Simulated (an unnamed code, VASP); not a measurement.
**SbAs: VASP beside the unnamed code**

Wanted: the spread between two codes on one cell, functional and k mesh. The cell comes out of the VASP series on this material, whose earlier steps may have relaxed, scaled or displaced it; both programs get it as it stands.

Program: the unnamed code. Level of theory: plane waves, with VASP 6.6.1 beside it; band structure at LDA and band structure at LDA, spin-orbit coupling. Results are calculated unless marked as measured.

### 1. The structure

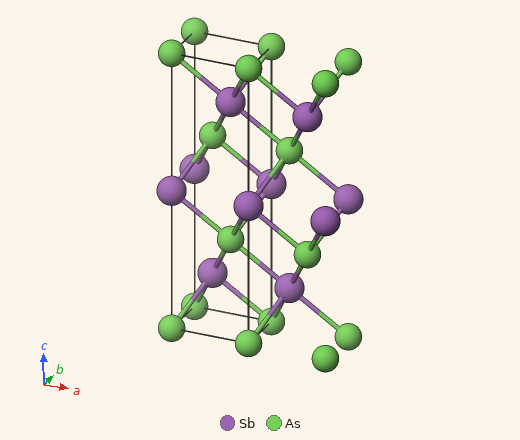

The starting structure, seen slightly off an axis (antimony purple, arsenic green). 2×1×1 cells are drawn. This picture shows the conventional cell, with its axes. Bonds to atoms that aren't drawn are left out. Some periodic images of atoms are drawn too.

### 2. The unnamed code: band structure, LDA

The unnamed code runs on its default PAW (the set named soft_2) files.

The same path points are solved in both programs, so levels can be compared one by one.

Input file input.yaml:

```yaml
crystal:
  lattice:
    - [2.01275016, 1.162061846, 3.612333]
    - [-2.01275016, 1.162061846, 3.612333]
    - [0.0, -2.324123693, 3.612333]
  atoms:
    - { symbol: Sb, position: [0.5, 0.5, 0.5] }
    - { symbol: As, position: [0.0, 0.0, 0.0] }
hamiltonian:
  xc: lda
  pseudopotentials: { kind: paw }
kpoints:
  mp_grid: { grid: [12, 12, 12] }
  band_path:
    path:
      - [0.0, 0.0, 0.0]
      - [0.15217, 0.0, 0.0]
      - [0.30435, 0.0, 0.0]
      - [0.47826, 0.0, 0.0]
      - [0.5, 0.05123, -0.05123]
      - [0.5, 0.1332, -0.1332]
      - [0.5, 0.20492, -0.20492]
      - [0.72986, 0.5, 0.27014]
      - [0.63792, 0.5, 0.36208]
      - [0.55747, 0.5, 0.44253]
      - [0.45652, 0.45652, 0.45652]
      - [0.30435, 0.30435, 0.30435]
      - [0.15217, 0.15217, 0.15217]
      - [0.0, 0.0, 0.0]
      - [0.11195, 0.0, -0.11195]
      - [0.23989, 0.0, -0.23989]
      - [0.35184, 0.0, -0.35184]
      - [0.59769, 0.40231, 0.0]
      - [0.55747, 0.44253, 0.0]
      - [0.51724, 0.48276, 0.0]
      - [0.52299, 0.52299, 0.04098]
      - [0.56321, 0.56321, 0.11271]
      - [0.60918, 0.60918, 0.19467]
      - [0.62068, 0.62068, 0.25864]
      - [0.58045, 0.58045, 0.3391]
      - [0.53448, 0.53448, 0.43104]
      - [0.5, 0.0, 0.0]
      - [0.59195, 0.12794, 0.12794]
      - [0.6724, 0.23989, 0.23989]
      - [0.76434, 0.36783, 0.36783]
    npoints: 1
scf:
  occupations: { method: gaussian, width: 0.02 }
  n_extra_bands: 7
output:
  forces: true
  stress: true
  eigenvalues: true
```

Command:

```console
> dft run input.yaml --threads 2 --pin off --max-ram 4608MiB --backend cpu --events-out ev --progress --plain --runs-dir out
```

Numbers of over 12 decimals in the logs are rounded to 6 here.

The program printed:

```text
scf.n_extra_bands = 7 over 15 filled bands (N_el = 30.0): the run solves 22 bands
Engine: dft, aarch64-unknown-linux-gnu
Pseudopotentials: kind: paw
Pseudopotential: Sb, paw, valence charge 15, recommended cutoff 420 eV (normal), Sb.paw
Pseudopotential: As, paw, valence charge 15, recommended cutoff 420 eV (normal), As.paw
Functional definition: SPW92
  exchange = slater_x
  correlation = pw_c
Crystal: 2 atoms, lattice volume = 50.694 Å³
Basis set: ecut = 420 eV, 1003 PW (Γ)
Bands: 22, of which v1, the nominal top of the filled ones, is band 15 counted from 1 (14 counted from 0)
Symmetry: 12 space group operations
Space group: R-3m (ITA 166), of the structure as read, at distance tolerance 3.7e-5 Å
k-points: 189 of 1728
Non-local potential: Sb, projectors of the file, l = 0: 2, l = 1: 2, l = 2: 2, l = 3: 2
Non-local potential: As, projectors of the file, l = 0: 2, l = 1: 2, l = 2: 3, l = 3: 1
PAW form: soft (Blöchl's): semilocal exchange-correlation on the pseudo side does not see the compensation charge
PAW frozen core: Sb, regenerated for the run's functional, and the local potential with it (the file was generated under x = pbe(κ = 0.804, μ = 0.219515), c = pbe(β = 0.066725))
PAW frozen core: As, regenerated for the run's functional, and the local potential with it (the file was generated under x = pbe(κ = 0.804, μ = 0.219515), c = pbe(β = 0.066725))
PAW one-centre angular grid: Sb, 590 points (default); XC on 64 Gauss nodes
PAW one-centre angular grid: As, 590 points (default); XC on 64 Gauss nodes
Initial density: superposition of atomic densities (neutral atoms: chi_scale 0, normalization atom), corrected by the library's trained network
Initial wavefunctions: pseudopotential atomic-orbital guess
Functional: x = slater, c = lda
SCF iter   1: F=—  HF=-11109.334935 eV  |F-HF|=—  |Δ(HF+E_count)|=         —  Δρ=5.47e-3  dr2=9.54e-3  ethr=1.77e-3  ⟨swp⟩=6.5  Hψ=21306  notcnv=0  defer=1
preconditioner: auto → Kerker (q_TF=auto, 2.500 Å⁻¹)  [metal: Δε(μ)=0.007 eV  Ē_g=11.828 eV  σ=0.020 eV  W_gap=0.18  n_scr=14 (ndim 8)  ℏωp=16.5 eV  f_vac=0.001  D(μ)=0.87/eV (n_scr^D=2)]
SCF iter   2: F=—  HF=-11109.330853 eV  |F-HF|=—  |Δ(HF+E_count)|=   4.08e-3  Δρ=3.30e-3  dr2=3.06e-3  ethr=3.18e-5  ⟨swp⟩=2.0  Hψ=7054  notcnv=0  defer=443
preconditioner: auto → none  [insulator: Δε(μ)=0.019 eV  Ē_g=11.827 eV  σ=0.020 eV  W_gap=0.50  n_scr=14 (ndim 8)  ℏωp=16.5 eV  f_vac=0.001  D(μ)=0.82/eV (n_scr^D=0)  ε∞_Penn≈2.9]
SCF iter   3: F=—  HF=-11109.329969 eV  |F-HF|=—  |Δ(HF+E_count)|=   8.84e-4  Δρ=9.17e-4  dr2=9.03e-4  ethr=1.02e-5  ⟨swp⟩=2.0  Hψ=6470  notcnv=0  defer=443
SCF iter   4: F=—  HF=-11109.329679 eV  |F-HF|=—  |Δ(HF+E_count)|=   2.89e-4  Δρ=2.66e-4  dr2=3.96e-5  ethr=3.01e-6  ⟨swp⟩=2.9  Hψ=6813  notcnv=0  defer=443
SCF iter   5: F=—  HF=-11109.329671 eV  |F-HF|=—  |Δ(HF+E_count)|=   7.65e-6  Δρ=1.94e-4  dr2=1.20e-5  ethr=1.32e-7  ⟨swp⟩=2.0  Hψ=5596  notcnv=0  defer=443
SCF iter   6: F=—  HF=-11109.329663 eV  |F-HF|=—  |Δ(HF+E_count)|=   8.22e-6  Δρ=4.35e-5  dr2=6.05e-7  ethr=3.98e-8  ⟨swp⟩=2.0  Hψ=5637  notcnv=0  defer=443
SCF iter   7: F=-11109.329663 eV  HF=-11109.329663 eV  |F-HF|=2.73e-9  |Δ(HF+E_count)|=   4.41e-7  Δρ=1.80e-6  dr2=8.87e-10  ethr=3.33e-10  ⟨swp⟩=9.2  Hψ=21025  notcnv=0
SCF 1 converged in 7 iterations: F = -11109.329663 eV  dr2 = 8.87e-10
  greatest PAW one-centre occupation: 0.999 electrons in one spin orbital (limit 2), on the As atom at site 1 (counted from 0), in its partial waves of l = 2
NSCF: frozen V_eff on 30 k-points
SCF converged after 7 iterations
Free energy (F): -11109.329663 eV
Harris-Foulkes:  -11109.329663 eV  (|F-HF|=2.73e-9)
Internal energy: -11109.329513 eV  (E = F + TS)
E sigma→0 (E₀):  -11109.329588 eV
Entropy (-TS):   -0.000150 eV (-0.075 meV/atom)
Fermi energy:    9.961999 eV
--- Per-component energies (eV) ---
  E_band       = -404.847888
  E_kinetic    = 310.101235
  E_local      = -3217.930727  (includes V_loc(G=0)·N_el)
  E_nonlocal   = -299.749701
  E_hartree    = 1622.767918
  E_xc         = -216.577378
  E_vxc        = -176.505749  (∫ρ·V_xc dr)
  E_paw        = -6179.022319  (= ΣΔE_a)
  E_vpaw       = -266.299462  (= ΣTr[D̂ρ^β])
  E_aug_tail   = 0.000008  (compensation charges beyond the density's cutoff)
  E_ewald      = -3131.552603
  E_core_change = 2.634054  (= ΣΔE_core)
  E_smearing   = -0.000150  (= −TS)
  E_closure    = -0.000000  (closes the sum)
  Σ components = -11109.329663   (vs F -11109.329663, Δ=0.00e0)
--- Forces (eV/Å), atoms counted from 1 ---
  atom   1  Sb    -0.00000000     0.00000000    -0.00000000
  atom   2  As    -0.00000000     0.00000000     0.00000000
  max |Σ_I F_I| component: 1.67e-29 eV/Å
--- Stress (GPa, compression-positive) ---
       -4.153173       0.000000      -0.000000
       -0.000000      -4.153173       0.000000
        0.000000       0.000000      -7.822219
  P = ⅓ Tr σ = -5.3762 GPa (-53.762 kbar)
--- Band table (eV; the first three rows and the last of 189) ---
  k-point 0: bands = [... 11 lower, 4.6565, 7.5454, 8.7203, 8.7203, 13.4848, 13.4848, 13.9181, 14.8221, ... 3 higher]
  k-point 1: bands = [... 11 lower, 4.3674, 7.6244, 8.7174, 8.7646, 13.1103, 13.1266, 13.5136, 15.0516, ... 3 higher]
  k-point 2: bands = [... 11 lower, 3.6374, 7.7736, 8.7222, 8.8989, 12.2644, 12.3576, 12.7250, 15.4851, ... 3 higher]
  k-point 188: bands = [... 11 lower, -0.2887, 9.5246, 9.5246, 10.3124, 10.3124, 10.3614, 11.1670, 18.5478, ... 3 higher]
```

Run time: 7.6 s. Hardware: 2 threads of Arm Neoverse V1, shared host; peak memory 0.51 GiB.

### 3. VASP: band structure, LDA

The same cell, functional (in two slightly different forms), mesh and smearing now go to VASP, with its own data sets and cutoff.

Lines of VASP's logs that name or quote its potential files are left out.

Input file INCAR:

```
SYSTEM = SbAs
PREC = Accurate
ENCUT = 400
EDIFF = 1E-06
NELM = 100
ISMEAR = 0
SIGMA = 0.02
LREAL = .FALSE.
ALGO = Normal
GGA = CA
NBANDS = 17
LORBIT = 11
LWAVE = .FALSE.
LCHARG = .FALSE.
KPAR = 4
ISIF = 2
```

Input file POSCAR:

```
SbAs
1.0
    2.0127501600      1.1620618460      3.6123330000
   -2.0127501600      1.1620618460      3.6123330000
    0.0000000000     -2.3241236930      3.6123330000
Sb As
1 1
Direct
    0.5000000000      0.5000000000      0.5000000000
    0.0000000000      0.0000000000      0.0000000000
```

Input file KPOINTS:

```
Automatic mesh
0
Gamma
12 12 12
0 0 0
```

Input file KPOINTS_OPT:

```
Line mode
24
Line-mode
Reciprocal
  0.00000000   0.00000000   0.00000000 GAMMA
  0.50000000   0.00000000   0.00000000 L

  0.50000000   0.00000000   0.00000000 L
  0.50000000   0.23565754  -0.23565754 B1

  0.76434246   0.50000000   0.23565754 B
  0.50000000   0.50000000   0.50000000 Z

  0.50000000   0.50000000   0.50000000 Z
  0.00000000   0.00000000   0.00000000 GAMMA

  0.00000000   0.00000000   0.00000000 GAMMA
  0.36782877   0.00000000  -0.36782877 X

  0.63217123   0.36782877   0.00000000 Q
  0.50000000   0.50000000   0.00000000 F

  0.50000000   0.50000000   0.00000000 F
  0.63217123   0.63217123   0.23565754 P1

  0.63217123   0.63217123   0.23565754 P1
  0.50000000   0.50000000   0.50000000 Z

  0.50000000   0.00000000   0.00000000 L
  0.76434246   0.36782877   0.36782877 P
```

The projector-augmented-wave data sets are Sb and As (LDA family, release 64).

Command:

```console
> mpirun -np 4 vasp_std
```

The program printed:

```text
[banner, memory and clock lines left out]
running    4 mpi-ranks, on    1 nodes
 distrk:  each k-point on    1 cores,    4 groups
 distr:  one band on    1 cores,    1 groups

 POSCAR found type information on POSCAR SbAs
 POSCAR found :  2 types and       2 ions
 LDA part: xc-table for (Slater(with rela. corr.)+CA(PZ))
 , standard interpolation
 POSCAR, INCAR and KPOINTS ok, starting setup
 FFT: planning ... GRIDC
 FFT: planning ... GRID_SOFT
 FFT: planning ... GRID
 WAVECAR not read
 entering main loop
       N       E                     dE             d eps       ncg     rms          rms(c)
DAV:   1     0.175570983483E+02    0.17557E+02   -0.31297E+03  6426   0.387E+02
DAV:   2    -0.900863416625E+01   -0.26566E+02   -0.25480E+02  8681   0.780E+01
DAV:   3    -0.101339035161E+02   -0.11253E+01   -0.11186E+01  7543   0.143E+01
DAV:   4    -0.101406881557E+02   -0.67846E-02   -0.67839E-02  8134   0.142E+00
DAV:   5    -0.101407515165E+02   -0.63361E-04   -0.63360E-04  7907   0.138E-01    0.291E+00
DAV:   6    -0.100628913643E+02    0.77860E-01   -0.34834E-01  7154   0.131E+00    0.170E+00
DAV:   7    -0.100612501687E+02    0.16412E-02   -0.14629E-02  7880   0.491E-01    0.784E-01
DAV:   8    -0.100598942939E+02    0.13559E-02   -0.15979E-03  7012   0.139E-01    0.688E-02
DAV:   9    -0.100598343190E+02    0.59975E-04   -0.39268E-04  7324   0.525E-02    0.390E-02
DAV:  10    -0.100598345762E+02   -0.25721E-06   -0.45340E-05  6899   0.243E-02    0.350E-03
DAV:  11    -0.100598343867E+02    0.18943E-06   -0.32222E-06  7118   0.702E-03
   1 F= -.10059834E+02 E0= -.10059750E+02  d E =-.168772E-03
 Start KPOINTS_OPT (optional k-point list driver)
k-point batch [1-189\216]
       N       E                     dE             ncg
DAV:   1     0.674915897464E+04   -0.37341E+05     6426
DAV:   2     0.180906717680E+04   -0.49401E+04     8747
DAV:   3     0.159276771846E+04   -0.21630E+03     7713
DAV:   4     0.159145487583E+04   -0.13128E+01     8100
DAV:   5     0.159144273514E+04   -0.12141E-01     8167
DAV:   6     0.159144255788E+04   -0.17726E-03     8104
DAV:   7     0.159144255501E+04   -0.28720E-05     6702
DAV:   8     0.159144255467E+04   -0.33330E-06     5557
k-point batch [190-216\216]
       N       E                     dE             ncg
DAV:   1     0.413744970409E+05   -0.65436E+04      918
DAV:   2     0.406721999000E+05   -0.70230E+03     1285
DAV:   3     0.406416006215E+05   -0.30599E+02     1044
DAV:   4     0.406414074175E+05   -0.19320E+00     1180
DAV:   5     0.406414054760E+05   -0.19415E-02     1065
DAV:   6     0.406414054465E+05   -0.29509E-04     1187
DAV:   7     0.406414054460E+05   -0.48496E-06      882
```

Hardware: 4 MPI ranks of Intel Xeon Platinum 8259CL at 2.50GHz (Skylake/Cascade Lake), shared host.

Parts of OUTCAR (step 3):

```text
ion  position               nearest neighbor table
   1  0.500  0.500  0.500-   2 2.94   2 2.94   2 2.94   2 2.94   2 2.94   2 2.94
   2  0.000  0.000  0.000-   1 2.94   1 2.94   1 2.94   1 2.94   1 2.94   1 2.94

  LATTYP: Found a trigonal (rhomboedric) cell.
 ALAT       =     4.2954045960
 COS(alpha) =     0.5608614332

 Subroutine GETGRP returns: Found 12 space group operations
 (whereof 12 operations were pure point group operations)

The static configuration has the point symmetry D_3d.

 Found    189 irreducible k-points:

   k-points           NKPTS =    189   k-points in BZ     NKDIM =    189   number of bands    NBANDS=     17

   dimension x,y,z NGX =    28 NGY =   28 NGZ =   28
   dimension x,y,z NGXF=    56 NGYF=   56 NGZF=   56

   ENCUT  =  400.0 eV  29.40 Ry    5.42 a.u.   7.00  7.00  7.00*2*pi/ulx,y,z

   NELECT =      10.0000    total number of electrons

 k-points in reciprocal lattice and weights: Automatic mesh
   0.00000000  0.00000000  0.00000000       0.001
   0.08333333 -0.00000000  0.00000000       0.003
   0.16666667 -0.00000000  0.00000000       0.003
   0.25000000 -0.00000000  0.00000000       0.003
   0.33333333 -0.00000000 -0.00000000       0.003
   0.41666667 -0.00000000  0.00000000       0.003
   0.50000000 -0.00000000  0.00000000       0.002
   0.08333333  0.08333333  0.00000000       0.003
   0.16666667  0.08333333  0.00000000       0.007
[...]
-0.41666667  0.50000000  0.41666667       0.003
   0.50000000  0.50000000  0.50000000       0.001

 average (electrostatic) potential at core
       1 -87.5895       2 -51.8241

 E-fermi :   6.2796

 k-point     1 :       0.0000    0.0000    0.0000
  band No.  band energies     occupation
      1      -7.0706      2.00000
      2       1.0350      2.00000
      3       3.8533      2.00000
      4       5.0297      2.00000
      5       5.0297      2.00000
      6       9.8018      0.00000
      7       9.8018      0.00000
      8      10.2348      0.00000
      9      11.0509      0.00000
     10      12.1677      0.00000
    ...

 k-point     2 :       0.0833   -0.0000    0.0000
  band No.  band energies     occupation
      1      -6.9875      2.00000
      2       0.7404      2.00000
      3       3.9332      2.00000
      4       5.0267      2.00000
      5       5.0775      2.00000
      6       9.4268      0.00000
      7       9.4390      0.00000
      8       9.8255      0.00000
      9      11.2767      0.00000
     10      11.9444      0.00000
    ...

 k-point     3 :       0.1667   -0.0000    0.0000
  band No.  band energies     occupation
      1      -6.7400      2.00000
      2       0.0004      2.00000
      3       4.0821      2.00000
      4       5.0312      2.00000
      5       5.2191      2.00000
      6       8.5788      0.00000
      7       8.6667      0.00000
      8       9.0389      0.00000
      9      11.7075      0.00000
     10      11.9597      0.00000
    ...

  Total       -1.2779240     -1.2779240     -2.4296155      0.0000000      0.0000000      0.0000000
  in kB      -40.3884773    -40.3884773    -76.7874054      0.0000000      0.0000000      0.0000000
  external PRESSURE =     -52.5214533 kB  Pullay stress =       0.0000000 kB

  energy-cutoff  :      400.00
  volume of cell :       50.69
      direct lattice vectors                 reciprocal lattice vectors
     2.012750160  1.162061846  3.612333000     0.248416326  0.143423233  0.092276469
    -2.012750160  1.162061846  3.612333000    -0.248416326  0.143423233  0.092276469
     0.000000000 -2.324123693  3.612333000     0.000000000 -0.286846466  0.092276469

 POSITION                                       TOTAL-FORCE (eV/Angst)
 -----------------------------------------------------------------------------------
      0.00000     -0.00000      5.41850         0.000000      0.000000      0.000000
      0.00000      0.00000      0.00000        -0.000000     -0.000000     -0.000000
 -----------------------------------------------------------------------------------
    total drift:                                0.000000      0.000000      0.000000

  FREE ENERGIE OF THE ION-ELECTRON SYSTEM (eV)
  ---------------------------------------------------
  free  energy   TOTEN  =       -10.0598343867 eV

  energy  without entropy=      -10.0596656144  energy(sigma->0) =      -10.05975000

 total charge
# of ion       s       p       d       tot
------------------------------------------
    1        1.244   1.057   0.047   2.348
    2        1.302   1.352   0.033   2.688
--------------------------------------------------
tot          2.546   2.409   0.080   5.036

[... 3 further parts left out ...]
```

The run ends at a pressure of -5.25 GPa.

### 4. Comparison

Known differences besides the PAW data sets themselves: the two LDA forms differ slightly; the data sets hold 30 valence electrons in the unnamed code (default PAW (the set named soft_2) files) and 10 in VASP; the cutoff is 420 eV in the unnamed code and 400 eV in VASP; the unnamed code makes its cores anew for this functional, VASP keeps those of its LDA data sets. Total energies have different zeros and are not compared.

Both answers:

| quantity | unnamed code | VASP | difference |
| --- | --- | --- | --- |
| pressure (GPa) | -5.38 | -5.25 | -0.12 |

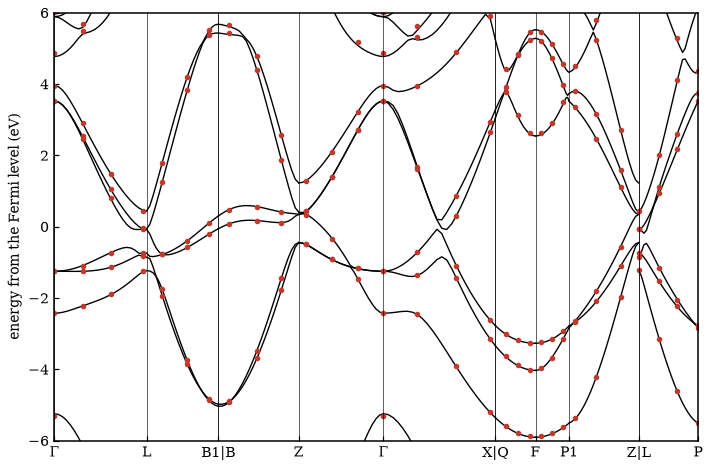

Bands from VASP (lines) and levels from the unnamed code (dots). Dots without a line are higher empty bands that the VASP plot leaves out.

Levels from 3 eV below to 2 eV above the Fermi level differ by 8 meV r.m.s. and 19 meV at most; each VASP level is matched to the nearest of the unnamed code, which flatters the figure a little. The unnamed code's pressure holds a Pulay correction of 0.04 GPa; VASP's holds none.

### 5. Looking for the cause

An all-electron run, which needs no data sets, serves as referee.

| run | r.m.s. difference of levels near the Fermi level (meV) |
| --- | --- |
| as above | 8.0 |
| unnamed code's all-electron LAPW method | 7.3 |

The further unnamed-code run took 34 s on 2 threads of Arm Neoverse V1, shared host.

### 6. The unnamed code: band structure, LDA, spin-orbit coupling

The same path points are solved in both programs, so levels can be compared one by one.

The cell comes out of the VASP series on this material, whose earlier steps may have relaxed, scaled or displaced it; both programs get it as it stands.

Input file input.yaml:

```yaml
crystal:
  lattice:
    - [2.01275016, 1.162061846, 3.612333]
    - [-2.01275016, 1.162061846, 3.612333]
    - [0.0, -2.324123693, 3.612333]
  atoms:
    - { symbol: Sb, position: [0.5, 0.5, 0.5] }
    - { symbol: As, position: [0.0, 0.0, 0.0] }
hamiltonian:
  xc: lda
  pseudopotentials: { kind: paw_fr }
magnetization:
  noncollinear: true
  spin_orbit: true
kpoints:
  mp_grid: { grid: [8, 8, 8] }
  band_path:
    path:
      - [0.0, 0.0, 0.0]
      - [0.13333, 0.0, 0.0]
      - [0.3, 0.0, 0.0]
      - [0.46667, 0.0, 0.0]
      - [0.5, 0.04713, -0.04713]
      - [0.5, 0.12568, -0.12568]
      - [0.5, 0.20424, -0.20424]
      - [0.7291, 0.5, 0.2709]
      - [0.64098, 0.5, 0.35902]
      - [0.55287, 0.5, 0.44713]
      - [0.46667, 0.46667, 0.46667]
      - [0.3, 0.3, 0.3]
      - [0.13333, 0.13333, 0.13333]
      - [0.0, 0.0, 0.0]
      - [0.12261, 0.0, -0.12261]
      - [0.2207, 0.0, -0.2207]
      - [0.34331, 0.0, -0.34331]
      - [0.60574, 0.39426, 0.0]
      - [0.56168, 0.43832, 0.0]
      - [0.51762, 0.48238, 0.0]
      - [0.51762, 0.51762, 0.03142]
      - [0.56168, 0.56168, 0.10997]
      - [0.60574, 0.60574, 0.18853]
      - [0.62336, 0.62336, 0.25328]
      - [0.5793, 0.5793, 0.34139]
      - [0.53525, 0.53525, 0.42951]
      - [0.5, 0.0, 0.0]
      - [0.58811, 0.12261, 0.12261]
      - [0.67623, 0.24522, 0.24522]
      - [0.76434, 0.36783, 0.36783]
    npoints: 1
scf:
  occupations: { method: gaussian, width: 0.02 }
  n_extra_bands: 14
output:
  forces: true
  stress: true
  eigenvalues: true
  write_density: true
  write_potential: true
  elf: true
  volumetric_format: npy
```

Command:

```console
> dft run input.yaml --threads 2 --pin off --max-ram 4608MiB --backend cpu --events-out ev --progress --plain --runs-dir out
```

The program printed:

```text
[...]
non-collinear run that drives no moment, with spin-orbit: no starting moment large enough to seed its density (crystal.atoms[].spin), no starting occupations that ask for one, no magnetisation constraint and no magnetic field, so the semilocal B_xc is pinned to zero
Crystal: 2 atoms, lattice volume = 50.694 Å³
Basis set: ecut = 420 eV, 1003 PW (Γ)
[...]
k-point 1: bands = [... 26 lower, 8.6406, 8.6406, 8.9379, 8.9379, 12.3709, 12.3709, 12.9571, 12.9571, ... 10 higher]
  k-point 2: bands = [... 26 lower, 8.7461, 8.7461, 9.1445, 9.1445, 11.1298, 11.1298, 11.6208, 11.6208, ... 10 higher]
  k-point 64: bands = [... 26 lower, 9.6211, 9.6211, 9.8548, 9.8548, 10.5224, 10.5224, 10.5606, 10.5606, ... 10 higher]
[key lines of the parts left out:]
SCF converged after 8 iterations
Magnetization: |M| = 0.0000 μB,  M = (+0.0000, +0.0000, +0.0000) μB
Free energy (F): -11111.762516 eV
Fermi energy:    9.972467 eV
P = ⅓ Tr σ = -5.4127 GPa (-54.127 kbar)
```

The job ended after 25 s (2 threads; peak memory 0.64 GiB; 49 s of CPU time).

(Continued in part 2 of 2.)

[Lines on the potential files, build, host, timing and source positions are cut from VASP's logs without a mark.]

[Logs are printed without paths, hosts, clocks, repeated set-up lines and the standing remarks that a program may print on its own settings, such as how far it seeks lower states.]

[Hosts, paths, dates, database ids (printed as entryN), source tags and the programs' standing remarks are cut or masked in the printed files.]
